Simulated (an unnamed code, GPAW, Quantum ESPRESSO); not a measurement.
**Bands by layer and vacuum level of the (010) face of P (16-atom slab)**

Wanted: the bands by layer, the work function or ionisation potential, and valence spectra of the (010) face of P (16-atom slab).

What experiments report for this system:
- Relaxation, buckling: height difference between P1 and P2 top surface atoms: 0.05 Å (photoelectron diffraction; cleaved commercial single crystal in vacuum; uncertainty equals the value, consistent with zero; only subtle R-factor improvement, several local minima). “Surface Structure Determination of Black Phosphorus Using Photoelectron Diffraction”, 2015, arxiv:1511.02668.

Method: DFT, PBEsol, plane-wave PAW, default files, scalar-relativistic, in the first sound run; inputs show where later runs differ, in the unnamed code, Quantum ESPRESSO 7.5 and GPAW 26.7.0.

### 1. The structure

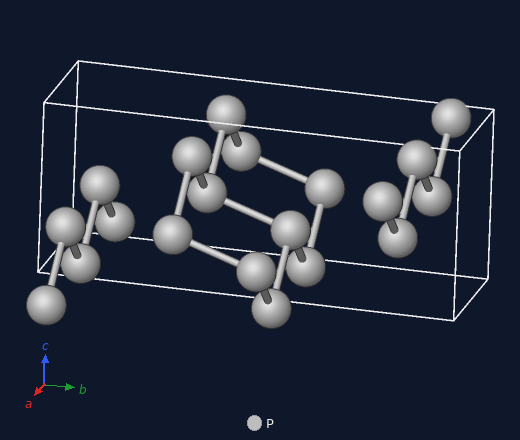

The cell as given, slightly off an axis (phosphorus light grey). 2×1×1 cells are drawn. This picture shows the conventional cell, with its axes. Some periodic images of atoms are drawn too.

### 2. The crystal that the slab is cut from

The crystal itself, as given and without relaxation, is the reference for what the surface changes.

Contents of input.yaml:

```yaml
crystal:
  lattice:
    - [1.6582, -5.242, 0.0]
    - [1.6582, 5.242, 0.0]
    - [0.0, 0.0, 4.3793]
  atoms:
    - { symbol: P, position: [0.39838, 0.60162, 0.41932] }
    - { symbol: P, position: [0.10162, 0.89838, 0.91932] }
    - { symbol: P, position: [0.60162, 0.39838, 0.58068] }
    - { symbol: P, position: [0.89838, 0.10162, 0.08068] }
kpoints:
  mp_grid: { grid: [8, 8, 6] }
scf:
  occupations: { method: fermi_dirac, width: 0.02 }
  n_extra_bands: 4
hamiltonian:
  xc: pbesol
  pseudopotentials: { kind: paw }
output:
  forces: true
  stress: true
```

Command:

```
$ dft run input.yaml --threads 8 --pin off --max-ram 22528MiB --backend cpu --events-out ev --progress --plain --runs-dir out
```

Numbers of over 12 decimals in the logs are rounded to 6 here.

What it wrote:

```text
scf.n_extra_bands = 4 over 10 filled bands (N_el = 20.0): the run solves 14 bands
Engine: dft, aarch64-unknown-linux-gnu
Pseudopotentials: kind: paw
Pseudopotential: P, paw, valence charge 5, recommended cutoff 420 eV (normal), P.paw
Functional definition: PBEsol
  exchange = pbesol_x
  correlation = pbesol_c
Crystal: 4 atoms, lattice volume = 76.132 Å³
Basis set: ecut = 420 eV, 1491 PW (Γ), exchange–correlation on 80×80×60 points (8 copies of the dense FFT grid, shifted against one another)
Bands: 14, of which v1, the nominal top of the filled ones, is band 10 counted from 1 (9 counted from 0)
Symmetry: 8 space group operations
Space group: Cmce (ITA 64), of the structure as read, at distance tolerance 4.2e-5 Å
k-points: 84 of 384
Non-local potential: P, projectors of the file, l = 0: 2, l = 1: 2, l = 2: 2
PAW form: soft (Blöchl's): semilocal exchange-correlation on the pseudo side does not see the compensation charge
PAW frozen core: P, regenerated for the run's functional, and the local potential with it (the file was generated under x = pbe(κ = 0.804, μ = 0.219515), c = pbe(β = 0.066725))
PAW one-centre angular grid: P, 110 points (default); XC on 64 Gauss nodes
Initial density: superposition of atomic densities (neutral atoms: chi_scale 0, normalization atom), corrected by the library's trained network
Initial wavefunctions: pseudopotential atomic-orbital guess
Functional: x = pbesol(κ = 0.804, μ = 0.123457), c = pbesol(β = 0.046)
SCF iter   1: F=—  HF=-2960.124176 eV  |F-HF|=—  |Δ(HF+E_count)|=         —  Δρ=3.58e-3  dr2=9.54e-3  ethr=1.77e-3  ⟨swp⟩=8.4  Hψ=9120  notcnv=0
preconditioner: auto → Kerker (q_TF=auto, 2.183 Å⁻¹)  [metal: Δε(μ)=0.032 eV  Ē_g=8.879 eV  σ=0.020 eV  W_gap=0.37  n_scr=12 (ndim 8)  ℏωp=19.0 eV  f_vac=0.000  D(μ)=0.32/eV (n_scr^D=0)]
SCF iter   2: F=—  HF=-2960.122603 eV  |F-HF|=—  |Δ(HF+E_count)|=   1.57e-3  Δρ=2.18e-3  dr2=3.66e-3  ethr=4.77e-5  ⟨swp⟩=2.6  Hψ=2688  notcnv=0
SCF iter   3: F=—  HF=-2960.122052 eV  |F-HF|=—  |Δ(HF+E_count)|=   5.51e-4  Δρ=3.25e-4  dr2=1.65e-4  ethr=1.83e-5  ⟨swp⟩=2.8  Hψ=2343  notcnv=0
SCF iter   4: F=—  HF=-2960.122036 eV  |F-HF|=—  |Δ(HF+E_count)|=   1.59e-5  Δρ=1.69e-4  dr2=5.33e-5  ethr=8.27e-7  ⟨swp⟩=2.3  Hψ=1659  notcnv=0
SCF iter   5: F=—  HF=-2960.122032 eV  |F-HF|=—  |Δ(HF+E_count)|=   4.36e-6  Δρ=3.54e-5  dr2=1.46e-6  ethr=2.66e-7  ⟨swp⟩=2.0  Hψ=1755  notcnv=0
SCF iter   6: F=—  HF=-2960.122032 eV  |F-HF|=—  |Δ(HF+E_count)|=   2.08e-7  Δρ=9.84e-6  dr2=1.26e-7  ethr=7.29e-9  ⟨swp⟩=2.6  Hψ=1965  notcnv=0
SCF iter   7: F=-2960.122032 eV  HF=-2960.122032 eV  |F-HF|=1.80e-9  |Δ(HF+E_count)|=   5.10e-9  Δρ=2.81e-6  dr2=6.98e-9  ethr=5.00e-10  ⟨swp⟩=5.0  Hψ=4395  notcnv=0
SCF 1 converged in 7 iterations: F = -2960.122032 eV  dr2 = 6.98e-9
  greatest PAW one-centre occupation: 0.807 electrons in one spin orbital (limit 2), on the P atom at site 3 (counted from 0), in its partial waves of l = 0
SCF converged after 7 iterations
Free energy (F): -2960.122032 eV
Harris-Foulkes:  -2960.122032 eV  (|F-HF|=1.80e-9)
Internal energy: -2960.121711 eV  (E = F + TS)
E sigma→0 (E₀):  -2960.121871 eV
Entropy (-TS):   -0.000321 eV (-0.080 meV/atom)
Fermi energy:    7.641408 eV
--- Per-component energies (eV) ---
  E_band       = 15.792779
  E_kinetic    = 279.730754
  E_local      = -276.386337  (includes V_loc(G=0)·N_el)
  E_nonlocal   = 136.257560
  E_hartree    = 74.269636
  E_xc         = -243.244060
  E_vxc        = -241.795908  (∫ρ·V_xc dr)
  E_paw        = -2216.430796  (= ΣΔE_a)
  E_vpaw       = -30.553301  (= ΣTr[D̂ρ^β])
  E_aug_tail   = 0.000012  (compensation charges beyond the density's cutoff)
  E_ewald      = -714.502864
  E_core_change = 0.184384  (= ΣΔE_core)
  E_smearing   = -0.000321  (= −TS)
  E_closure    = 0.000000  (closes the sum)
  Σ components = -2960.122032   (vs F -2960.122032, Δ=0.00e0)
--- Forces (eV/Å), atoms counted from 1 ---
  atom   1  P      0.00000000     0.07260321     0.05698648
  atom   2  P      0.00000000    -0.07260321     0.05698648
  atom   3  P      0.00000000    -0.07260321    -0.05698648
  atom   4  P      0.00000000     0.07260321    -0.05698648
  max |Σ_I F_I| component: 0.00e0 eV/Å
--- Stress (GPa, compression-positive) ---
       -1.466310       0.000000       0.000000
        0.000000      -0.014980      -0.000000
        0.000000      -0.000000      -1.020841
  P = ⅓ Tr σ = -0.8340 GPa (-8.340 kbar)
```

Run time: 0.81 s. Hardware: 8 threads of Arm Neoverse V2, shared host; peak memory 0.42 GiB.

The column dr2 measures how far the density is from self-consistency, as an energy; F and HF (Harris–Foulkes) agree once it is small.

Numbers from this step:

| Property | Result |
| --- | --- |
| free energy | -2960.1220 eV |
| energy at zero smearing | -2960.1219 eV |
| Fermi energy | 7.641 eV |
| gap by band count | 0.05234 eV |
| symmetry operations | 8 |
| pressure | -0.8340 GPa |

The run ends at a pressure of -0.83 GPa, with forces up to 0.092 eV/Å.

### 3. Relaxing the atoms

System of this step: P. The cell holds 16 atoms: 16 P. Cell: a = 3.316 Å, b = 4.379 Å, c = 30.857 Å, α = 90.0°, β = 90.0°, γ = 90.0°. It derives from P. How the cell was made: stoichiometric; both faces alike. Regions: L1, 2 atoms (2 P); L2, 2 atoms (2 P); L3, 2 atoms (2 P); mid, 4 atoms (4 P); rest, 6 atoms (6 P). Vacuum lies along c.

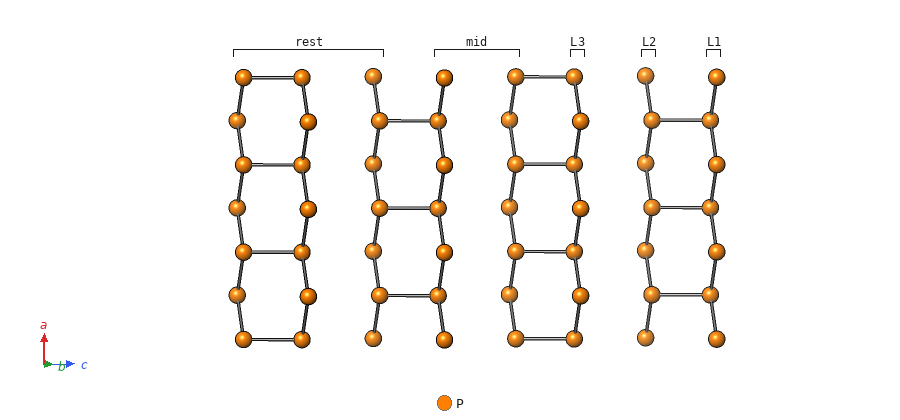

The cell of this step (phosphorus orange). 3×1×1 cells are drawn. Some periodic images of atoms are drawn too.

Levels and vacuum steps follow bond lengths, so the atoms are relaxed first. 4 atoms are held to stand for the bulk.

Contents of input.yaml:

```yaml
crystal:
  lattice:
    - [3.3164, 0.0, 0.0]
    - [0.0, 4.3793, 0.0]
    - [0.0, 0.0, 30.85676816]
  atoms:
    - { symbol: P, position: [1.0, 0.91932, 0.789349294] }
    - { symbol: P, position: [0.5, 0.58068, 0.789349294] }
    - { symbol: P, position: [0.5, 0.41932, 0.720295784] }
    - { symbol: P, position: [1.0, 0.08068, 0.720295784] }
    - { symbol: P, position: [0.5, 0.91932, 0.619467601] }
    - { symbol: P, position: [1.0, 0.58068, 0.619467601] }
    - { symbol: P, position: [1.0, 0.41932, 0.550414091] }
    - { symbol: P, position: [0.5, 0.08068, 0.550414091] }
    - { symbol: P, position: [1.0, 0.91932, 0.449585909] }
    - { symbol: P, position: [0.5, 0.58068, 0.449585909] }
    - { symbol: P, position: [0.5, 0.41932, 0.380532399] }
    - { symbol: P, position: [1.0, 0.08068, 0.380532399] }
    - { symbol: P, position: [0.5, 0.91932, 0.279704216] }
    - { symbol: P, position: [1.0, 0.58068, 0.279704216] }
    - { symbol: P, position: [1.0, 0.41932, 0.210650706] }
    - { symbol: P, position: [0.5, 0.08068, 0.210650706] }
kpoints:
  mp_grid: { grid: [6, 6, 1] }
scf:
  occupations: { method: fermi_dirac, width: 0.02 }
  n_extra_bands: 13
hamiltonian:
  xc: pbesol
  pseudopotentials: { kind: paw }
output:
  forces: true
  write_potential: true
  volumetric_format: []
relax:
  f_tol: 0.03
  max_steps: 45
  constraints: [{ sites: [6, 7, 8, 9] }]
```

What it wrote:

```text
[...]
Crystal: 16 atoms, lattice volume = 448.149 Å³
Basis set: ecut = 420 eV, 8807 PW (Γ), exchange–correlation on 48×60×432 points (8 copies of the dense FFT grid, shifted against one another)
Bands: 53, of which v1, the nominal top of the filled ones, is band 40 counted from 1 (39 counted from 0)
Symmetry: 8 space group operations
[...]
k-points: 16 of 36
[...]
SCF iter   1: F=—  HF=-11840.290763 eV  |F-HF|=—  |Δ(HF+E_count)|=         —  Δρ=3.13e-3  dr2=2.10e-1  ethr=1.77e-3  ⟨swp⟩=11.4  Hψ=5128  notcnv=0  defer=4
[...]
SCF iter   6: F=-11840.269012 eV  HF=-11840.269017 eV  |F-HF|=4.32e-6  |Δ(HF+E_count)|=   6.46e-6  Δρ=1.89e-5  dr2=5.69e-6  ethr=2.81e-8  ⟨swp⟩=13.9  Hψ=8886  notcnv=0
SCF 1 converged in 6 iterations: F = -11840.269012 eV  dr2 = 5.69e-6
[...]
relax step   1: F+E_penalty+E_count = -11840.26901231 eV  Δ(F+E_penalty+E_count) = +0.000e0 eV  max|allowed force component| = 8.756e-2 eV/Å  Δτ_max = 0.0000 Å  (6 SCF iters, dr2 threshold 2.25e-5 eV, accepted)
[...]
iter 1 solved again at ethr=3.22e-4 eV; its pass at ethr=3.10e-3 eV (dr2=2.58e-1 eV) is discarded
[...]
SCF iter  10: F=-11840.275921 eV  HF=-11840.275922 eV  |F-HF|=8.18e-9  |Δ(HF+E_count)|=   3.12e-8  Δρ=9.77e-7  dr2=1.01e-8  ethr=1.25e-10  ⟨swp⟩=10.9  Hψ=6304  notcnv=0
SCF 2 converged in 10 iterations: F = -11840.275921 eV  dr2 = 1.01e-8
[...]
relax step   2: F+E_penalty+E_count = -11840.27592150 eV  Δ(F+E_penalty+E_count) = -6.909e-3 eV  max|allowed force component| = 5.751e-2 eV/Å  Δτ_max = 0.1910 Å  (10 SCF iters, accepted)
SCF iter   1: F=—  HF=-11840.291404 eV  |F-HF|=—  |Δ(HF+E_count)|=         —  Δρ=4.72e-3  dr2=5.69e-2  ethr=7.04e-4  ⟨swp⟩=5.8  Hψ=2667  notcnv=0  defer=92
[...]
SCF iter   8: F=-11840.280412 eV  HF=-11840.280412 eV  |F-HF|=7.27e-8  |Δ(HF+E_count)|=   1.21e-8  Δρ=2.08e-6  dr2=8.17e-8  ethr=1.25e-10  ⟨swp⟩=11.8  Hψ=6970  notcnv=0
SCF 3 converged in 8 iterations: F = -11840.280412 eV  dr2 = 8.17e-8
relax step   3: F+E_penalty+E_count = -11840.28041178 eV  Δ(F+E_penalty+E_count) = -4.490e-3 eV  max|allowed force component| = 2.261e-2 eV/Å  Δτ_max = 0.0891 Å  (8 SCF iters, accepted)
NSCF: frozen V_eff on 16 k-points
the band table was solved once a step of the walk had ended and its energy, with any forces and stress, was formed, with the checks that follow a solve (5703 applications of the Hamiltonian). They found nothing against the state; the energy, forces and stress were not computed again (output.eigenvalues in the input reference)
WARN: The output density's exchange-correlation potential varies sharply where the density is thin. Do not read a vacuum level from v_tot or v_xc, or from such a field of the output density. On a cell that repeats whose density bears no net charge and no dipole along the vacuum's axis use v_es (v_loc + v_h of the components); under efield.dipole_correction with no amplitude use v_es + v_field, which holds any externa [...]
SCF converged after 8 iterations
Free energy (F): -11840.280412 eV
[...]
Internal energy: -11840.278119 eV  (E = F + TS)
E sigma→0 (E₀):  -11840.279265 eV
Entropy (-TS):   -0.002293 eV (-0.143 meV/atom)
Fermi energy:    3.741068 eV
[...]
--- Forces (eV/Å), atoms counted from 1 ---
  atom   1  P      0.00000000     0.00429161    -0.01025643
  atom   2  P      0.00000000    -0.00429161    -0.01025643
  atom   3  P      0.00000000     0.02260870     0.00296195
  atom   4  P      0.00000000    -0.02260870     0.00296195
  atom   5  P     -0.00000000     0.01797380     0.01243851
  atom   6  P     -0.00000000    -0.01797380     0.01243851
  atom   7  P     -0.00000000     0.05533898    -0.04075228
  atom   8  P     -0.00000000    -0.05533898    -0.04075228
  atom   9  P     -0.00000000     0.05533898     0.04075228
  atom  10  P     -0.00000000    -0.05533898     0.04075228
  atom  11  P     -0.00000000     0.01797380    -0.01243851
  atom  12  P     -0.00000000    -0.01797380    -0.01243851
  atom  13  P      0.00000000     0.02260870    -0.00296195
  atom  14  P      0.00000000    -0.02260870    -0.00296195
  atom  15  P      0.00000000     0.00429161     0.01025643
  atom  16  P      0.00000000    -0.00429161     0.01025643
  max |Σ_I F_I| component: 1.39e-16 eV/Å
--- Band table (eV; the first three rows and the last of 16) ---
  k-point 0: bands = [... 36 lower, 2.4492, 2.8854, 3.5052, 3.7670, 3.9112, 4.2276, 4.3237, 4.4332, ... 9 higher]
  k-point 1: bands = [... 36 lower, 2.1365, 2.3491, 2.7114, 3.0419, 4.3331, 4.5810, 4.6970, 4.7436, ... 9 higher]
  k-point 2: bands = [... 36 lower, 2.9945, 3.0379, 3.0801, 3.0855, 4.6822, 4.8053, 4.8537, 4.9178, ... 9 higher]
  k-point 15: bands = [... 36 lower, 1.7824, 1.7824, 1.7824, 1.7824, 5.4383, 5.4383, 5.4383, 5.4383, ... 9 higher]
--- Relaxed structure (3 steps of the walk, 3 accepted, 0 SCFs on fresh bases) ---
  F+E_penalty+E_count = -11840.28041178 eV   max|allowed force component| = 2.261e-2 eV/Å
  atoms:
    - { symbol: P, position: [1.0, 0.919074, 0.786055] }
    - { symbol: P, position: [0.5, 0.580926, 0.786055] }
    - { symbol: P, position: [0.5, 0.419891, 0.716996] }
    - { symbol: P, position: [1.0, 0.080109, 0.716996] }
    - { symbol: P, position: [0.5, 0.919864, 0.619653] }
    - { symbol: P, position: [1.0, 0.580136, 0.619653] }
    - { symbol: P, position: [1.0, 0.41932, 0.550414091] }
    - { symbol: P, position: [0.5, 0.08068, 0.550414091] }
    - { symbol: P, position: [1.0, 0.919320, 0.449585909] }
    - { symbol: P, position: [0.5, 0.58068, 0.449585909] }
    - { symbol: P, position: [0.5, 0.419864, 0.380347] }
    - { symbol: P, position: [1.0, 0.080136, 0.380347] }
    - { symbol: P, position: [0.5, 0.919891, 0.283004] }
    - { symbol: P, position: [1.0, 0.580109, 0.283004] }
    - { symbol: P, position: [1.0, 0.419074, 0.213945] }
    - { symbol: P, position: [0.5, 0.080926, 0.213945] }
```

The job ended after 12 s (8 threads; peak memory 1.6 GiB; 87 s of CPU time).

Step by step:

```tsv
step	energy less that of the first step (eV)	largest force component (eV/Å)
1	0.0000	0.0876
2	-0.0069	0.0575
3	-0.0114	0.0226
```

The run keeps the 8 symmetry operations that it works with, so distortions that break them were not tested.

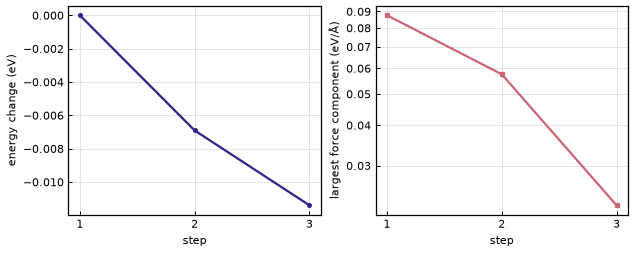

Energy and largest force along the relaxation.

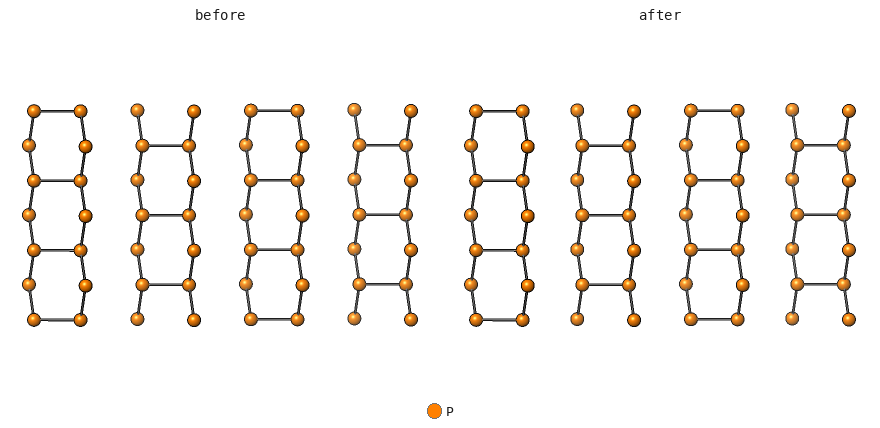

Before and after, at one scale.

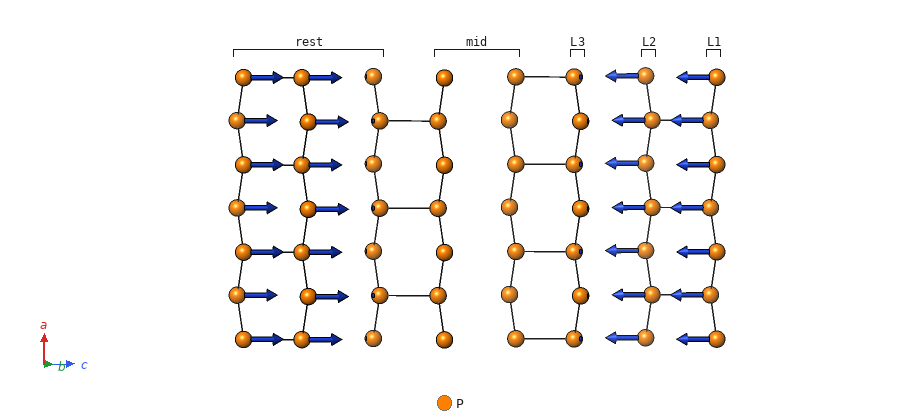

Displacements in the relaxation, exaggerated; the longest in the cell stands for 0.10 Å. 3×1×1 cells are drawn. Some periodic images of atoms are drawn too.

The atoms that moved most (Å):

```tsv
atom	dx	dy	dz	length
P4	0.000	-0.002	-0.102	0.102
P3	0.000	0.002	-0.102	0.102
P14	0.000	-0.002	0.102	0.102
P13	0.000	0.002	0.102	0.102
P15	0.000	-0.001	0.102	0.102
P16	0.000	0.001	0.102	0.102
P2	0.000	0.001	-0.102	0.102
P1	0.000	-0.001	-0.102	0.102
```

This step gave:

```yaml
free_energy: -11840.2804 eV
energy_at_zero_smearing: -11840.2793 eV
smearing_term_ts: 0.002293 eV
fermi_energy: 3.741 eV
work_function_upper_face: 4.462 eV
work_function_lower_face: 4.462 eV
```

The relaxation ends 0.7 meV an atom lower, with a largest force component of 0.023 eV/Å on the free atoms.

(Part 1 of 7 ends here.)

[Logs are printed without paths, hosts, clocks, repeated set-up lines and the standing remarks that a program may print on its own settings, such as how far it seeks lower states.]

[Hosts, paths, dates, database ids (printed as entryN), source tags and the programs' standing remarks are cut or masked in the printed files.]

[Maps of the electrostatic potential energy from the unnamed code leave out the sawtooth potential of an applied field or a dipole correction, so their vacuum need not be flat; work functions include it.]
